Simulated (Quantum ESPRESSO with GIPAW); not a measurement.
# LaF₃: which site gives which ¹⁹F line

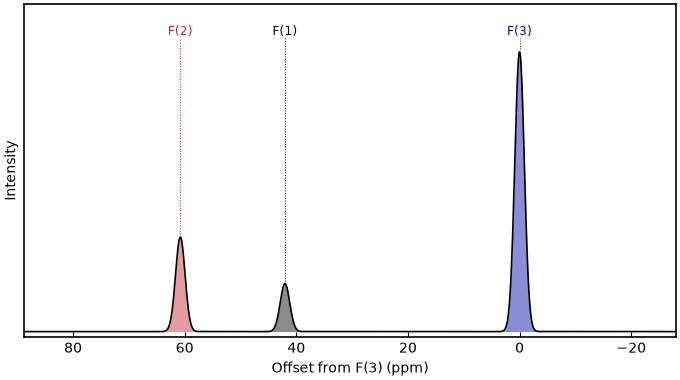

Fluocerite-(La) (LaF₃) in the trigonal space group P3̄c1. The magnetic shielding tensors come from a GIPAW calculation (PBEsol, Quantum ESPRESSO), after the atoms had been relaxed in the given cell. No reference is used here: the axis counts from the most shielded site, F(3). The spectrum is drawn from the tensors for spinning at 60 kHz in 9.4 T, with lines 2.0 ppm wide; couplings between nuclei are left out.

| site | neighbours | atoms in the computed cell | offset (ppm) |
| --- | --- | --- | --- |
| F(2) | three La at 2.41 Å | 4 | 60.8 |
| F(1) | three La at 2.47 Å | 2 | 42.0 |
| F(3) | four La at 2.46 to 3.06 Å | 12 | 0.0 |

The areas stand as 2 : 1 : 6, as the numbers of atoms on the sites do. F(3) is the most shielded site and therefore stands farthest to the right. Spinning sidebands, none over 4 % of the strongest line, lie outside the window.

Wall times in the study that this comes from, which may hold more runs than are used here (PBEsol, LaF3, 24 atoms, k-mesh 3×3×2, cutoff 85 Ry), all on 8 MPI ranks of Arm Neoverse V2, shared host:

| program | run | wall time |
| --- | --- | --- |
| Quantum ESPRESSO's pw.x | SCF | 3.4 min |
| Quantum ESPRESSO's gipaw.x | NMR shieldings | 35 min |

Each time is that of one step. Some steps read the files of earlier runs, which need not all be listed here.

[This study's Quantum ESPRESSO runs used a patched development version (8.0dev).]
